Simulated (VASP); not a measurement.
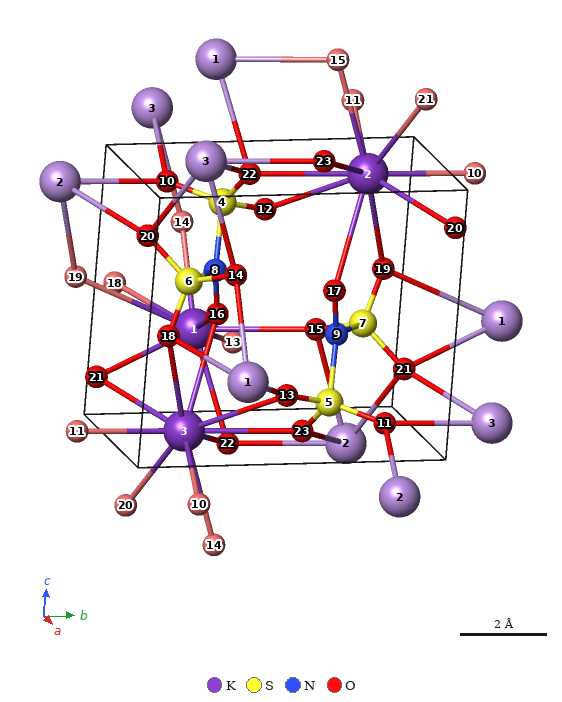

The input geometry (ball-and-stick view of the cell of the calculation, seen slightly off an axis; neighbours outside the cell are drawn fainter; atoms are numbered from 1 in the order of the input).

## Molecular dynamics of K₃S₄N₂O₁₄ (charge −1) (part 1 of 6)

K₃S₄N₂O₁₄ (defect cell, 23 atoms in the cell, total charge −1), computed with Kohn-Sham DFT of a periodic cell, PBE with D3(BJ), VASP PAW PBE potentials, recommended, no spin polarisation (VASP 6.6.1).

The structure derives from an entry of the Crystallography Open Database. It belongs to a series of runs on one base structure; here: dynamics from the start.

### INCAR
```
SYSTEM = K3S4N2O14
ALGO = Fast
ANDERSEN_PROB = 0.0
EDIFF = 1E-5
ENCUT = 520
GGA = PE
IBRION = 0
ISIF = 2
ISMEAR = -1
ISYM = 0
IVDW = 12
LASPH = .TRUE.
LCHARG = .FALSE.
LREAL = Auto
LWAVE = .FALSE.
MDALGO = 1
NBANDS = 90
NELECT = 146.0
NELM = 100
NELMIN = 4
NSW = 40
POTIM = 1.0
PREC = Accurate
RANDOM_SEED = 6168 0 0
SIGMA = 0.05
TEBEG = 2400.0
TEEND = 2400.0
```

### KPOINTS
```
k-points
0
G
  2 1 1
  0 0 0
```

### POSCAR
```
K3S4N2O14
1.0
    7.2114000000      0.0000000000      0.0000000000
    1.8716760000      6.9851890000      0.0000000000
    2.9400560000      0.2963640000      6.9199950000
K S N O
3 4 2 14
Direct
    0.1460000000      0.3080000000      0.3370000000
    0.2780000000      0.8070000000      0.9240000000
    0.7220000000      0.1930000000      0.0760000000
    0.2590000000      0.3450000000      0.8280000000
    0.7410000000      0.6550000000      0.1720000000
    0.6890000000      0.1750000000      0.6250000000
    0.3110000000      0.8250000000      0.3750000000
    0.4640000000      0.3010000000      0.6170000000
    0.5360000000      0.6990000000      0.3830000000
    0.1590000000      0.1780000000      0.8910000000
    0.8410000000      0.8220000000      0.1090000000
    0.1500000000      0.5060000000      0.7760000000
    0.8500000000      0.4940000000      0.2240000000
    0.7920000000      0.3070000000      0.6640000000
    0.2080000000      0.6930000000      0.3360000000
    0.4440000000      0.3230000000      0.4510000000
    0.5560000000      0.6770000000      0.5490000000
    0.7850000000      0.1050000000      0.4430000000
    0.2150000000      0.8950000000      0.5570000000
    0.6090000000      0.0440000000      0.7820000000
    0.3910000000      0.9560000000      0.2180000000
    0.3540000000      0.4080000000      0.9510000000
    0.6460000000      0.5920000000      0.0490000000
```

Launched with:
```bash
cat potpaw_PBE.64/K_sv/POTCAR potpaw_PBE.64/S/POTCAR potpaw_PBE.64/N/POTCAR potpaw_PBE.64/O/POTCAR > POTCAR
mpirun -np 1 vasp_std > vasp.out
```

### OSZICAR
```
N       E                     dE             d eps       ncg     rms          rms(c)
DAV:   1     0.123211135310E+04    0.12321E+04   -0.76695E+04   360   0.152E+03
DAV:   2    -0.505298926814E+02   -0.12826E+04   -0.12529E+04   460   0.391E+02
DAV:   3    -0.147109167250E+03   -0.96579E+02   -0.95963E+02   464   0.113E+02
DAV:   4    -0.149540978849E+03   -0.24318E+01   -0.24228E+01   480   0.180E+01
DAV:   5    -0.149746837893E+03   -0.20586E+00   -0.20579E+00   616   0.343E+00    0.935E+01
RMM:   6    -0.129325823857E+03    0.20421E+02   -0.83339E+01   360   0.255E+01    0.501E+01
RMM:   7    -0.136043836909E+03   -0.67180E+01   -0.25745E+01   360   0.137E+01    0.231E+01
RMM:   8    -0.129581042991E+03    0.64628E+01   -0.70849E+00   360   0.821E+00    0.104E+01
RMM:   9    -0.130873810946E+03   -0.12928E+01   -0.61678E+00   364   0.605E+00    0.104E+01
RMM:  10    -0.128816556329E+03    0.20573E+01   -0.11698E+00   363   0.357E+00    0.189E+00
RMM:  11    -0.128893962753E+03   -0.77406E-01   -0.37428E-01   414   0.172E+00    0.306E+00
RMM:  12    -0.128889526685E+03    0.44361E-02   -0.59245E-02   453   0.872E-01    0.317E+00
RMM:  13    -0.128846254806E+03    0.43272E-01   -0.34901E-02   481   0.603E-01    0.127E+00
RMM:  14    -0.128858003380E+03   -0.11749E-01   -0.15231E-02   484   0.430E-01    0.168E+00
RMM:  15    -0.128842994082E+03    0.15009E-01   -0.76991E-03   529   0.299E-01    0.338E-01
RMM:  16    -0.128844743801E+03   -0.17497E-02   -0.28623E-03   586   0.197E-01    0.423E-02
RMM:  17    -0.128844954380E+03   -0.21058E-03   -0.20877E-03   601   0.942E-02    0.544E-02
RMM:  18    -0.128845030457E+03   -0.76076E-04   -0.76279E-04   561   0.691E-02    0.493E-02
RMM:  19    -0.128845067110E+03   -0.36653E-04   -0.46139E-04   514   0.501E-02    0.128E-02
RMM:  20    -0.128845096936E+03   -0.29826E-04   -0.28294E-04   453   0.376E-02    0.139E-02
RMM:  21    -0.128845111975E+03   -0.15040E-04   -0.15633E-04   376   0.267E-02    0.771E-03
RMM:  22    -0.128845120502E+03   -0.85269E-05   -0.88399E-05   354   0.197E-02
      1 T=  2414. E= -.12481781E+03 F= -.13168135E+03 E0= -.13167574E+03  EK= 0.68635E+01 SP= 0.00E+00 SK= 0.00E+00
       N       E                     dE             d eps       ncg     rms          rms(c)
DAV:   1    -0.128919663124E+03   -0.74551E-01   -0.33326E+01   364   0.223E+01    0.468E+00
RMM:   2    -0.128985222576E+03   -0.65559E-01   -0.79516E-01   360   0.347E+00    0.167E+00
RMM:   3    -0.129107067408E+03   -0.12184E+00   -0.13213E-01   372   0.134E+00    0.431E+00
RMM:   4    -0.128973903827E+03    0.13316E+00   -0.37624E-02   387   0.720E-01    0.738E-01
RMM:   5    -0.128980641648E+03   -0.67378E-02   -0.12580E-02   388   0.421E-01    0.430E-01
RMM:   6    -0.128981283464E+03   -0.64182E-03   -0.41581E-03   430   0.230E-01    0.204E-01
RMM:   7    -0.128981198619E+03    0.84845E-04   -0.11695E-03   548   0.101E-01    0.920E-02
RMM:   8    -0.128981241328E+03   -0.42709E-04   -0.34892E-04   556   0.592E-02    0.626E-02
RMM:   9    -0.128981241798E+03   -0.47064E-06   -0.17095E-04   511   0.337E-02    0.146E-02
RMM:  10    -0.128981253202E+03   -0.11404E-04   -0.10248E-04   372   0.233E-02    0.772E-03
RMM:  11    -0.128981257432E+03   -0.42300E-05   -0.44951E-05   295   0.156E-02
      2 T=  2460. E= -.12482201E+03 F= -.13181715E+03 E0= -.13181186E+03  EK= 0.69951E+01 SP= 0.00E+00 SK= 0.00E+00
       N       E                     dE             d eps       ncg     rms          rms(c)
DAV:   1    -0.129036951659E+03   -0.55698E-01   -0.74698E-01   472   0.695E+00    0.104E+00
RMM:   2    -0.129058651666E+03   -0.21700E-01   -0.21806E-01   360   0.177E+00    0.634E-01
RMM:   3    -0.129067891718E+03   -0.92401E-02   -0.20541E-02   361   0.540E-01    0.143E+00
RMM:   4    -0.129056963836E+03    0.10928E-01   -0.55023E-03   411   0.276E-01    0.445E-01
RMM:   5    -0.129058093391E+03   -0.11296E-02   -0.13469E-03   488   0.141E-01    0.348E-01
RMM:   6    -0.129058014818E+03    0.78573E-04   -0.11058E-03   423   0.104E-01    0.956E-02
RMM:   7    -0.129058023692E+03   -0.88741E-05   -0.32566E-04   513   0.521E-02    0.423E-02
RMM:   8    -0.129058020082E+03    0.36107E-05   -0.10251E-04   449   0.268E-02    0.149E-02
RMM:   9    -0.129058021980E+03   -0.18983E-05   -0.47886E-05   275   0.158E-02
      3 T=  2485. E= -.12482635E+03 F= -.13189363E+03 E0= -.13188866E+03  EK= 0.70673E+01 SP= 0.00E+00 SK= 0.00E+00
       N       E                     dE             d eps       ncg     rms          rms(c)
DAV:   1    -0.129000720915E+03    0.57299E-01   -0.39527E-02   592   0.583E+00    0.265E-01
RMM:   2    -0.129004948308E+03   -0.42274E-02   -0.45074E-02   360   0.828E-01    0.137E-01
RMM:   3    -0.129005288601E+03   -0.34029E-03   -0.34389E-03   402   0.215E-01    0.186E-01
RMM:   4    -0.129005260587E+03    0.28014E-04   -0.98854E-04   500   0.913E-02    0.142E-01
RMM:   5    -0.129005226837E+03    0.33749E-04   -0.27877E-04   494   0.508E-02    0.880E-02
RMM:   6    -0.129005221055E+03    0.57825E-05   -0.15631E-04   453   0.336E-02    0.189E-02
RMM:   7    -0.129005229418E+03   -0.83634E-05   -0.73092E-05   318   0.203E-02
      4 T=  2466. E= -.12482875E+03 F= -.13184062E+03 E0= -.13183593E+03  EK= 0.70119E+01 SP= 0.00E+00 SK= 0.00E+00
       N       E                     dE             d eps       ncg     rms          rms(c)
DAV:   1    -0.128779035044E+03    0.22619E+00   -0.26644E-02   560   0.575E+00    0.264E-01
RMM:   2    -0.128783600561E+03   -0.45655E-02   -0.49402E-02   360   0.844E-01    0.138E-01
RMM:   3    -0.128783893024E+03   -0.29246E-03   -0.37702E-03   398   0.223E-01    0.153E-01
RMM:   4    -0.128783961849E+03   -0.68826E-04   -0.10424E-03   497   0.913E-02    0.161E-01
RMM:   5    -0.128783902894E+03    0.58956E-04   -0.24303E-04   486   0.480E-02    0.111E-01
RMM:   6    -0.128783884805E+03    0.18089E-04   -0.15977E-04   458   0.354E-02    0.288E-02
RMM:   7    -0.128783895229E+03   -0.10424E-04   -0.10552E-04   411   0.272E-02    0.260E-02
RMM:   8    -0.128783894185E+03    0.10444E-05   -0.30871E-05   285   0.141E-02
      5 T=  2388. E= -.12482749E+03 F= -.13161913E+03 E0= -.13161468E+03  EK= 0.67916E+01 SP= 0.00E+00 SK= 0.00E+00
       N       E                     dE             d eps       ncg     rms          rms(c)
DAV:   1    -0.128402957148E+03    0.38094E+00   -0.29224E-02   536   0.556E+00    0.232E-01
RMM:   2    -0.128407656739E+03   -0.46996E-02   -0.50113E-02   360   0.842E-01    0.158E-01
RMM:   3    -0.128407898174E+03   -0.24144E-03   -0.35469E-03   382   0.221E-01    0.174E-01
RMM:   4    -0.128407966719E+03   -0.68545E-04   -0.10710E-03   500   0.902E-02    0.182E-01
RMM:   5    -0.128407945644E+03    0.21076E-04   -0.18214E-04   491   0.388E-02    0.172E-01
RMM:   6    -0.128407915479E+03    0.30164E-04   -0.77674E-05   393   0.228E-02    0.106E-01
RMM:   7    -0.128407906978E+03    0.85016E-05   -0.74578E-04   517   0.742E-02    0.127E-01
RMM:   8    -0.128407903775E+03    0.32025E-05   -0.46311E-05   301   0.196E-02
      6 T=  2258. E= -.12482283E+03 F= -.13124306E+03 E0= -.13123877E+03  EK= 0.64202E+01 SP= 0.00E+00 SK= 0.00E+00
       N       E                     dE             d eps       ncg     rms          rms(c)
DAV:   1    -0.127937512435E+03    0.47039E+00   -0.28234E-02   502   0.521E+00    0.498E-01
RMM:   2    -0.127941150929E+03   -0.36385E-02   -0.51471E-02   360   0.842E-01    0.184E-01
RMM:   3    -0.127942330053E+03   -0.11791E-02   -0.43488E-03   380   0.234E-01    0.422E-01
RMM:   4    -0.127941388228E+03    0.94182E-03   -0.12486E-03   453   0.112E-01    0.101E-01
RMM:   5    -0.127941491817E+03   -0.10359E-03   -0.35663E-04   446   0.671E-02    0.401E-02
RMM:   6    -0.127941499307E+03   -0.74904E-05   -0.12679E-04   429   0.283E-02    0.195E-02
RMM:   7    -0.127941503144E+03   -0.38365E-05   -0.51875E-05   261   0.166E-02
      7 T=  2096. E= -.12481619E+03 F= -.13077665E+03 E0= -.13077245E+03  EK= 0.59605E+01 SP= 0.00E+00 SK= 0.00E+00
       N       E                     dE             d eps       ncg     rms          rms(c)
DAV:   1    -0.127474838172E+03    0.46666E+00   -0.28920E-02   552   0.489E+00    0.377E-01
RMM:   2    -0.127478660489E+03   -0.38223E-02   -0.39922E-02   360   0.757E-01    0.347E-01
RMM:   3    -0.127479126087E+03   -0.46560E-03   -0.31611E-03   378   0.205E-01    0.409E-01
RMM:   4    -0.127478691928E+03    0.43416E-03   -0.92366E-04   482   0.915E-02    0.271E-01
RMM:   5    -0.127478691820E+03    0.10745E-06   -0.71939E-04   386   0.852E-02    0.362E-02
RMM:   6    -0.127478684999E+03    0.68216E-05   -0.14818E-04   451   0.361E-02    0.170E-02
RMM:   7    -0.127478683358E+03    0.16406E-05   -0.58459E-05   321   0.185E-02
      8 T=  1935. E= -.12480997E+03 F= -.13031388E+03 E0= -.13030970E+03  EK= 0.55039E+01 SP= 0.00E+00 SK= 0.00E+00
       N       E                     dE             d eps       ncg     rms          rms(c)
DAV:   1    -0.127105803754E+03    0.37288E+00   -0.35607E-02   568   0.452E+00    0.237E-01
RMM:   2    -0.127109419050E+03   -0.36153E-02   -0.39050E-02   360   0.742E-01    0.178E-01
RMM:   3    -0.127110168407E+03   -0.74936E-03   -0.36620E-03   380   0.215E-01    0.351E-01
RMM:   4    -0.127109535567E+03    0.63284E-03   -0.97260E-04   476   0.994E-02    0.103E-01
RMM:   5    -0.127109613252E+03   -0.77685E-04   -0.24586E-04   500   0.510E-02    0.767E-02
RMM:   6    -0.127109611064E+03    0.21881E-05   -0.13285E-04   455   0.310E-02    0.112E-02
RMM:   7    -0.127109617305E+03   -0.62411E-05   -0.65861E-05   309   0.186E-02
      9 T=  1807. E= -.12480581E+03 F= -.12994491E+03 E0= -.12994067E+03  EK= 0.51391E+01 SP= 0.00E+00 SK= 0.00E+00
       N       E                     dE             d eps       ncg     rms          rms(c)
DAV:   1    -0.126888329097E+03    0.22128E+00   -0.39142E-02   584   0.430E+00    0.153E-01
RMM:   2    -0.126891416303E+03   -0.30872E-02   -0.30878E-02   360   0.672E-01    0.195E-01
RMM:   3    -0.126891613816E+03   -0.19751E-03   -0.26804E-03   376   0.192E-01    0.199E-01
RMM:   4    -0.126891492860E+03    0.12096E-03   -0.74888E-04   483   0.837E-02    0.891E-02
RMM:   5    -0.126891503337E+03   -0.10477E-04   -0.16128E-04   480   0.382E-02    0.687E-02
RMM:   6    -0.126891495812E+03    0.75248E-05   -0.84884E-05   416   0.263E-02
     10 T=  1731. E= -.12480503E+03 F= -.12972693E+03 E0= -.12972254E+03  EK= 0.49219E+01 SP= 0.00E+00 SK= 0.00E+00
       N       E                     dE             d eps       ncg     rms          rms(c)
DAV:   1    -0.126829511070E+03    0.61992E-01   -0.30923E-02   552   0.422E+00    0.162E-01
RMM:   2    -0.126832187935E+03   -0.26769E-02   -0.25923E-02   360   0.612E-01    0.216E-01
RMM:   3    -0.126832294187E+03   -0.10625E-03   -0.26616E-03   400   0.179E-01    0.169E-01
RMM:   4    -0.126832221462E+03    0.72725E-04   -0.70765E-04   500   0.778E-02    0.490E-02
RMM:   5    -0.126832237897E+03   -0.16435E-04   -0.16672E-04   480   0.367E-02    0.283E-02
RMM:   6    -0.126832243265E+03   -0.53672E-05   -0.74249E-05   334   0.201E-02
     11 T=  1709. E= -.12480703E+03 F= -.12966784E+03 E0= -.12966321E+03  EK= 0.48608E+01 SP= 0.00E+00 SK= 0.00E+00
       N       E                     dE             d eps       ncg     rms          rms(c)
DAV:   1    -0.126894583706E+03   -0.62346E-01   -0.27041E-02   560   0.430E+00    0.155E-01
RMM:   2    -0.126897300348E+03   -0.27166E-02   -0.26576E-02   360   0.612E-01    0.195E-01
RMM:   3    -0.126897462066E+03   -0.16172E-03   -0.27432E-03   399   0.178E-01    0.170E-01
RMM:   4    -0.126897372353E+03    0.89713E-04   -0.70019E-04   474   0.771E-02    0.624E-02
RMM:   5    -0.126897375363E+03   -0.30094E-05   -0.22217E-04   459   0.416E-02    0.307E-02
RMM:   6    -0.126897381863E+03   -0.65003E-05   -0.93188E-05   357   0.224E-02
     12 T=  1731. E= -.12481036E+03 F= -.12973315E+03 E0= -.12972817E+03  EK= 0.49228E+01 SP= 0.00E+00 SK= 0.00E+00
       N       E                     dE             d eps       ncg     rms          rms(c)
DAV:   1    -0.127027405031E+03   -0.13003E+00   -0.26000E-02   576   0.441E+00    0.203E-01
RMM:   2    -0.127030032082E+03   -0.26271E-02   -0.26727E-02   360   0.609E-01    0.168E-01
RMM:   3    -0.127030449778E+03   -0.41770E-03   -0.25892E-03   396   0.175E-01    0.258E-01
RMM:   4    -0.127030131785E+03    0.31799E-03   -0.69175E-04   476   0.811E-02    0.708E-02
RMM:   5    -0.127030171289E+03   -0.39504E-04   -0.23987E-04   466   0.469E-02    0.289E-02
RMM:   6    -0.127030178853E+03   -0.75639E-05   -0.87372E-05   363   0.227E-02
     13 T=  1777. E= -.12481355E+03 F= -.12986612E+03 E0= -.12986067E+03  EK= 0.50526E+01 SP= 0.00E+00 SK= 0.00E+00
       N       E                     dE             d eps       ncg     rms          rms(c)
DAV:   1    -0.127170715987E+03   -0.14054E+00   -0.30187E-02   584   0.457E+00    0.210E-01
RMM:   2    -0.127173339561E+03   -0.26236E-02   -0.27530E-02   360   0.616E-01    0.132E-01
RMM:   3    -0.127173726889E+03   -0.38733E-03   -0.24334E-03   394   0.172E-01    0.225E-01
RMM:   4    -0.127173525067E+03    0.20182E-03   -0.69526E-04   481   0.773E-02    0.929E-02
RMM:   5    -0.127173542978E+03   -0.17911E-04   -0.23677E-04   438   0.492E-02    0.317E-02
RMM:   6    -0.127173548941E+03   -0.59631E-05   -0.90020E-05   373   0.234E-02
     14 T=  1826. E= -.12481578E+03 F= -.13000964E+03 E0= -.13000361E+03  EK= 0.51939E+01 SP= 0.00E+00 SK= 0.00E+00
       N       E                     dE             d eps       ncg     rms          rms(c)
DAV:   1    -0.127281639605E+03   -0.10810E+00   -0.24806E-02   616   0.473E+00    0.201E-01
RMM:   2    -0.127284223971E+03   -0.25844E-02   -0.26962E-02   360   0.598E-01    0.142E-01
RMM:   3    -0.127284695808E+03   -0.47184E-03   -0.25923E-03   398   0.174E-01    0.266E-01
RMM:   4    -0.127284392070E+03    0.30374E-03   -0.70656E-04   477   0.786E-02    0.941E-02
RMM:   5    -0.127284426482E+03   -0.34411E-04   -0.22352E-04   450   0.481E-02    0.368E-02
RMM:   6    -0.127284433886E+03   -0.74043E-05   -0.93450E-05   398   0.238E-02
     15 T=  1865. E= -.12481708E+03 F= -.13012065E+03 E0= -.13011390E+03  EK= 0.53036E+01 SP= 0.00E+00 SK= 0.00E+00
       N       E                     dE             d eps       ncg     rms          rms(c)
DAV:   1    -0.127334125795E+03   -0.49699E-01   -0.28204E-02   624   0.480E+00    0.168E-01
RMM:   2    -0.127336876485E+03   -0.27507E-02   -0.26720E-02   360   0.590E-01    0.238E-01
RMM:   3    -0.127336985954E+03   -0.10947E-03   -0.27180E-03   392   0.181E-01    0.196E-01
RMM:   4    -0.127336902004E+03    0.83950E-04   -0.68273E-04   516   0.783E-02    0.870E-02
RMM:   5    -0.127336901227E+03    0.77676E-06   -0.19544E-04   491   0.421E-02    0.323E-02
RMM:   6    -0.127336907710E+03   -0.64831E-05   -0.80154E-05   359   0.216E-02
     16 T=  1883. E= -.12481738E+03 F= -.13017323E+03 E0= -.13016561E+03  EK= 0.53558E+01 SP= 0.00E+00 SK= 0.00E+00
       N       E                     dE             d eps       ncg     rms          rms(c)
DAV:   1    -0.127319266156E+03    0.17635E-01   -0.29554E-02   616   0.483E+00    0.138E-01
RMM:   2    -0.127321949991E+03   -0.26838E-02   -0.23581E-02   360   0.561E-01    0.326E-01
RMM:   3    -0.127321645744E+03    0.30425E-03   -0.23193E-03   386   0.176E-01    0.140E-01
RMM:   4    -0.127321702668E+03   -0.56924E-04   -0.63596E-04   508   0.772E-02    0.747E-02
RMM:   5    -0.127321690508E+03    0.12160E-04   -0.15605E-04   473   0.359E-02    0.364E-02
RMM:   6    -0.127321691970E+03   -0.14620E-05   -0.66700E-05   359   0.206E-02
     17 T=  1878. E= -.12481694E+03 F= -.13015808E+03 E0= -.13014943E+03  EK= 0.53411E+01 SP= 0.00E+00 SK= 0.00E+00
       N       E                     dE             d eps       ncg     rms          rms(c)
DAV:   1    -0.127240458348E+03    0.81232E-01   -0.35386E-02   600   0.481E+00    0.130E-01
```

The PBE+D3(BJ) dynamics run behind this (23 atoms in its input) took 23 min of wall time on one MPI rank of Intel Xeon 6975P-C (Granite Rapids). The host was shared with other jobs, which can slow a run.
